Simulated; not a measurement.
# Run report: Cu$_{3}$Sn, single-point calculation

The run: single-point calculation of Cu$_{3}$Sn (P1, 4 atoms in the cell). Method and program: DFT r2SCAN, scalar-relativistic, plane waves, PAW, no spin polarisation.

The structure derives from a Materials Project entry. It belongs to a series of runs on one base structure; here: all atoms moved at random, sigma 0.1 A a component, cell strained at random, sigma 0.1. Figures and captions count atoms from 1; the log counts them from 0 in places.

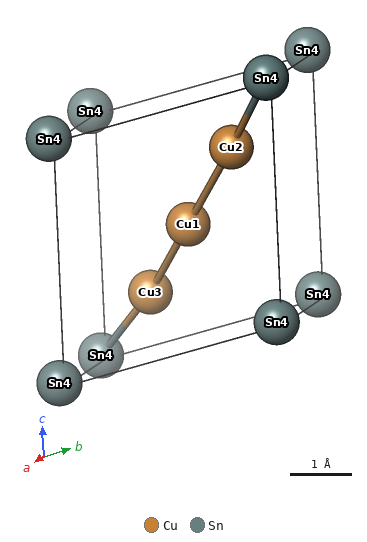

The structure as given in the input (ball-and-stick view of the cell of the calculation, seen slightly off an axis; atoms are numbered from 1 in the order of the input). An atom can appear more than once, as a periodic image.

## The input
```yaml
crystal:
  lattice:
    - [-0.4101688191, 2.4364822839, 2.6805332305]
    - [3.1751392279, -0.6150372913, 2.8854017026]
    - [3.2534040666, 2.7196155947, -0.69330213]
  atoms:
    - { symbol: Cu, position: [0.5080866388, 0.4997078966, 0.4836621508] }
    - { symbol: Cu, position: [0.74680996, 0.7582229454, 0.7617984628] }
    - { symbol: Cu, position: [0.2496759395, 0.2644444978, 0.2353437875] }
    - { symbol: Sn, position: [-0.0045725382, -0.0223753398, 0.0191955988] }
basis:
  ecutwfc: 500
kpoints:
  mp_grid: { grid: [10, 10, 10] }
hamiltonian:
  xc: r2scan
scf:
  occupations: { method: gaussian, width: 0.15 }
output:
  forces: true
  stress: true
  eigenvalues: true
```

Launched with:
```bash
dft run input.yaml --threads 2 --pin off --max-ram 5120MiB --backend cpu --events-out ev --progress --plain --runs-dir out
```

## Log
```
Engine: dft, x86_64-unknown-linux-gnu
Pseudopotentials: kind: paw
Pseudopotential: Cu, paw, valence charge 19, recommended cutoff 500 eV (meta_gga), Cu.paw
Pseudopotential: Sn, paw, valence charge 14, recommended cutoff 500 eV (meta_gga), Sn.paw
Functional definition: r2SCAN
  parameter k0 = 0.174
  parameter k1 = 0.065
  parameter a1 = 4.9479
  exchange = r2scan_x(k0 = k0, k1 = k1, a1 = a1)
  correlation = r2scan_c
Crystal: 4 atoms, lattice volume = 59.790 Å³
Basis set: ecut = 500 eV, 1517 PW (Γ), exchange–correlation on 108×128×128 points (64 copies of the dense FFT grid, shifted against one another)
Bands: 43, of which v1, the nominal top of the filled ones, is band 36 counted from 1 (35 counted from 0)
Symmetry: 1 space group operations
Space group: P1 (ITA 1), of the structure as read, at distance tolerance 3.9e-5 Å
k-points: 504 of 1000 (time reversal used)
Non-local potential: Cu, projectors of the file, l = 0: 3, l = 1: 2, l = 2: 3, l = 3: 1
Non-local potential: Sn, projectors of the file, l = 0: 2, l = 1: 2, l = 2: 2, l = 3: 2
PAW form: soft (Blöchl's): semilocal exchange-correlation on the pseudo side does not see the compensation charge
PAW frozen core: Cu, regenerated for the run's functional (the file was generated under x = pbe(κ = 0.804, μ = 0.2195149727645171), c = pbe(β = 0.06672455060314922))
PAW frozen core: Sn, regenerated for the run's functional (the file was generated under x = pbe(κ = 0.804, μ = 0.2195149727645171), c = pbe(β = 0.06672455060314922))
PAW one-centre angular grid: Cu, 590 points (default); XC on 160 Gauss nodes
PAW one-centre angular grid: Sn, 590 points (default); XC on 249 of its mesh's 2787 points in the sphere
Initial density: superposition of atomic densities (neutral atoms: chi_scale 0, normalization atom), corrected by the library's trained network
Initial wavefunctions: pseudopotential atomic-orbital guess
Functional: x = r2scan, c = r2scan; τ floored in thin density (d = 2e-4 eV/Å³)
SCF iter   1: F=—  HF=-25929.930823 eV  |F-HF|=—  |Δ(HF+E_count)|=         —  Δρ=3.57e-2  dr2=4.45e-1  dr2_τ=9.37e-3  ethr=1.77e-3  ⟨swp⟩=6.0  Hψ=80460  notcnv=0  defer=49
preconditioner: auto → Kerker (q_TF=auto, 2.808 Å⁻¹)  [metal: Δε(μ)=0.006 eV  Ē_g=13.617 eV  σ=0.150 eV  W_gap=0.02  n_scr=20 (ndim 8)  ℏωp=32.9 eV  f_vac=0.000  D(μ)=1.42/eV (n_scr^D=8)]
SCF iter   2: F=—  HF=-25929.903065 eV  |F-HF|=—  |Δ(HF+E_count)|=   2.78e-2  Δρ=1.40e-2  dr2=4.90e-2  dr2_τ=3.95e-3  ethr=6.27e-4  ⟨swp⟩=2.0  Hψ=36878  notcnv=0  defer=1065
SCF iter   3: F=—  HF=-25929.869375 eV  |F-HF|=—  |Δ(HF+E_count)|=   3.37e-2  Δρ=7.91e-3  dr2=2.79e-2  dr2_τ=1.59e-4  ethr=6.90e-5  ⟨swp⟩=2.0  Hψ=40649  notcnv=0  defer=1065
SCF iter   4: F=—  HF=-25929.862802 eV  |F-HF|=—  |Δ(HF+E_count)|=   6.57e-3  Δρ=1.75e-3  dr2=1.51e-3  dr2_τ=2.62e-5  ethr=3.93e-5  ⟨swp⟩=1.2  Hψ=25980  notcnv=0  defer=1060
SCF iter   5: F=—  HF=-25929.863071 eV  |F-HF|=—  |Δ(HF+E_count)|=   2.69e-4  Δρ=1.68e-3  dr2=8.44e-4  dr2_τ=7.87e-6  ethr=2.13e-6  ⟨swp⟩=2.0  Hψ=29687  notcnv=0  defer=1060
SCF iter   6: F=—  HF=-25929.863386 eV  |F-HF|=—  |Δ(HF+E_count)|=   3.15e-4  Δρ=3.47e-4  dr2=7.51e-5  dr2_τ=2.00e-6  ethr=1.19e-6  ⟨swp⟩=2.0  Hψ=29466  notcnv=0  defer=1060
SCF iter   7: F=—  HF=-25929.863426 eV  |F-HF|=—  |Δ(HF+E_count)|=   3.97e-5  Δρ=1.73e-4  dr2=2.12e-5  dr2_τ=2.28e-7  ethr=1.06e-7  ⟨swp⟩=2.0  Hψ=30078  notcnv=0  defer=1060
SCF iter   8: F=—  HF=-25929.863441 eV  |F-HF|=—  |Δ(HF+E_count)|=   1.54e-5  Δρ=3.13e-4  dr2=3.92e-5  dr2_τ=2.34e-7  ethr=2.99e-8  ⟨swp⟩=2.0  Hψ=38048  notcnv=0  defer=1060  recentre
SCF iter   9: F=—  HF=-25929.863434 eV  |F-HF|=—  |Δ(HF+E_count)|=   6.76e-6  Δρ=5.25e-5  dr2=1.71e-6  dr2_τ=2.27e-8  ethr=2.99e-8  ⟨swp⟩=2.0  Hψ=30255  notcnv=0  defer=1060
SCF iter  10: F=—  HF=-25929.863435 eV  |F-HF|=—  |Δ(HF+E_count)|=   2.56e-7  Δρ=1.41e-5  dr2=1.62e-7  dr2_τ=2.00e-9  ethr=2.40e-9  ⟨swp⟩=2.0  Hψ=29979  notcnv=0  defer=1060
SCF iter  11: F=-25929.863435 eV  HF=-25929.863435 eV  |F-HF|=1.14e-8  |Δ(HF+E_count)|=   4.49e-8  Δρ=6.42e-6  dr2=2.11e-8  dr2_τ=2.79e-10  ethr=1.41e-10  ⟨swp⟩=8.9  Hψ=92489  notcnv=0
SCF 1 converged in 11 iterations: F = -25929.863435 eV  dr2 = 2.11e-8
  greatest PAW one-centre occupation: 1.000 electrons in one spin orbital (limit 2), on the Cu atom at site 0 (counted from 0), in its partial waves of l = 0
```

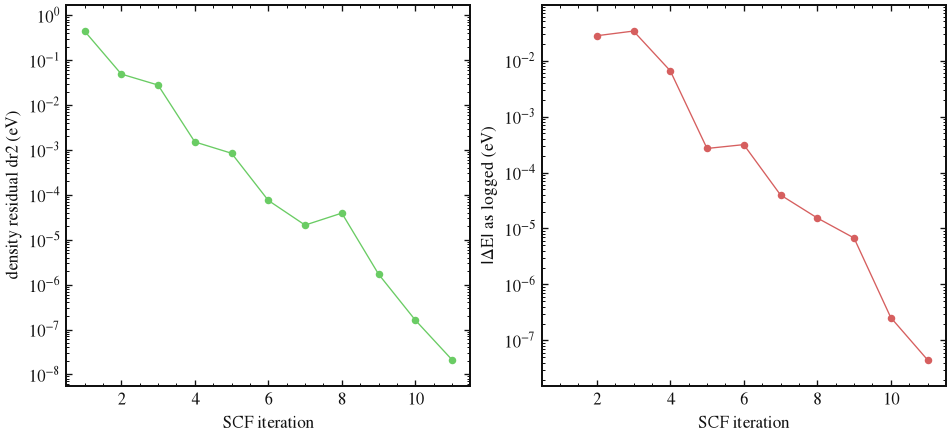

Convergence of the self-consistent field: density residual dr2 and size of the energy change against the SCF iteration. The residual falls almost steadily, with no more than small rises.

```
SCF converged after 11 iterations
Free energy (F): -25929.863435 eV
Harris-Foulkes:  -25929.863435 eV  (|F-HF|=1.14e-8)
Internal energy: -25929.847346 eV  (E = F + TS)
E sigma→0 (E₀):  -25929.855390 eV
Entropy (-TS):   -0.016089 eV (-4.022 meV/atom)
Fermi energy:    15.086377 eV
--- Per-component energies (eV) ---
  E_band       = -1302.030185
  E_kinetic    = 1091.532457
  E_local      = -14334.783054  (includes V_loc(G=0)·N_el)
  E_nonlocal   = 1166.849532
  E_hartree    = 6539.790653
  E_xc         = -625.477063
  E_vxc        = -477.958703  (∫ρ·V_xc dr)
  E_paw        = -9206.658620  (= ΣΔE_a)
  E_vpaw       = -1860.901948  (= ΣTr[D̂ρ^β])
  E_aug_tail   = 0.000436  (compensation charges beyond the density's cutoff)
  E_vtau       = 33.660032  (kinetic-family band-sum trace: ∫τ·v_τ [+ j·A + Jᵃ·Aᵃ] dr)
  E_ewald      = -10560.933682
  E_core_change = -0.168004  (= ΣΔE_core)
  E_smearing   = -0.016089  (= −TS)
  E_closure    = 0.000000  (closes the sum)
  Σ components = -25929.863435   (vs F -25929.863435, Δ=0.00e0)
--- Forces (eV/Å), atoms counted from 1 ---
  atom   1  Cu     0.49933678     0.53546438     0.45622291
  atom   2  Cu    -2.76775625    -1.93798398    -1.75605886
  atom   3  Cu     0.82437928     0.28601987     0.44703143
  atom   4  Sn     1.44403975     1.11646760     0.85281485
  max |Σ_I F_I| component: 3.21e-5 eV/Å
--- Stress (GPa, compression-positive) ---
       19.738241      22.010266      22.076760
       22.010266       6.965683      19.831700
       22.076761      19.831700      10.622453
  P = ⅓ Tr σ = 12.4421 GPa (124.421 kbar)
--- Band table (eV; the first three rows and the last of 504) ---
  k-point 0: bands = ["-101.9753", "-101.9018", "-101.4458", "-58.0070", "-57.9048", "-57.7505", "-57.7012", "-57.6886", "-57.6177", "-57.3642", "-57.2537", "-57.2255", "-7.4553", "-7.3237", "-7.2702", "-7.2301", "-7.2181", "3.5515", "10.1625", "10.2655", "10.5167", "10.5828", "10.7797", "10.8811", "11.5420", "11.7807", "11.8781", "11.9343", "11.9845", "12.2159", "12.4814", "12.5792", "12.6729", "15.0878", "15.6417", "16.1442", "17.1994", "18.1507", "18.5669", "19.5965", "21.7235", "22.6007", "24.3293"]
  k-point 1: bands = ["-101.9753", "-101.9018", "-101.4458", "-58.0071", "-57.9048", "-57.7505", "-57.7012", "-57.6886", "-57.6177", "-57.3642", "-57.2536", "-57.2255", "-7.4555", "-7.3232", "-7.2695", "-7.2301", "-7.2179", "3.6417", "10.0727", "10.1708", "10.4905", "10.6121", "10.8421", "10.9057", "11.5002", "11.7264", "11.8236", "11.9147", "12.0484", "12.1936", "12.4787", "12.5768", "12.6648", "14.2999", "15.5121", "16.6085", "17.4763", "18.4236", "18.7645", "19.7853", "21.6531", "23.0342", "23.8172"]
  k-point 2: bands = ["-101.9753", "-101.9018", "-101.4458", "-58.0071", "-57.9047", "-57.7505", "-57.7010", "-57.6887", "-57.6178", "-57.3642", "-57.2536", "-57.2255", "-7.4558", "-7.3222", "-7.2674", "-7.2302", "-7.2174", "3.9046", "9.5600", "10.1198", "10.4451", "10.6967", "10.9389", "10.9998", "11.4045", "11.5804", "11.7616", "11.8984", "12.0237", "12.2210", "12.4641", "12.5749", "12.6464", "13.4720", "15.3193", "16.4939", "18.0675", "18.5687", "19.8444", "20.6361", "21.5732", "23.1531", "23.7598"]
  k-point 503: bands = ["-101.9753", "-101.9017", "-101.4459", "-58.0074", "-57.9050", "-57.7508", "-57.7014", "-57.6890", "-57.6181", "-57.3642", "-57.2534", "-57.2252", "-7.4762", "-7.2737", "-7.2379", "-7.2256", "-7.2204", "6.8761", "8.7538", "10.1271", "10.3842", "10.5219", "11.0432", "11.3189", "11.4103", "11.4448", "11.4825", "11.6071", "11.8530", "11.9987", "12.2800", "12.5210", "12.6337", "12.6661", "14.3812", "15.1006", "15.5566", "16.1014", "17.3373", "17.4557", "24.7647", "25.2184", "25.6202"]
```

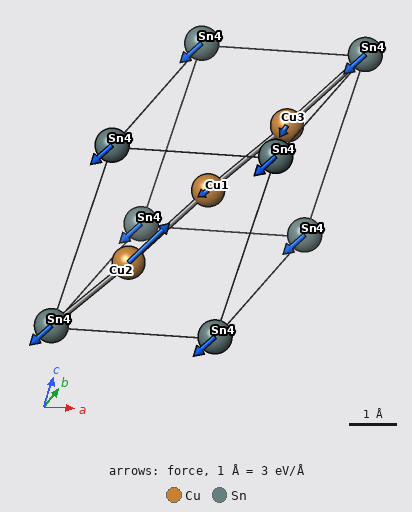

Forces on the atoms as blue arrows (ball-and-stick view of the cell of the calculation, set on other vectors, seen at an oblique angle; atoms are numbered from 1 in the order of the input). The largest act on Cu2 (3.81 eV/Å); Sn4 (2.01 eV/Å). The geometry is not a stationary point of this energy.

## Results in brief

| quantity | value |
| --- | --- |
| outcome | converged |
| space group (tolerance 0.01 Å) | P1 (1) |
| electrons treated | 71 |
| free energy | −25929.8634 eV |
| Fermi energy | 15.086 eV |
| gap on the k-point mesh | none (metallic) |
| pressure | 12.44 GPa |
| largest force (length of the vector) | 3.808 eV/Å |
| hardware | 2 threads of AMD EPYC (Zen 5), 32 GiB of memory available, shared host |
| wall time | 40 s (CPU time 80 s) |
| peak memory | 1.4 GiB |
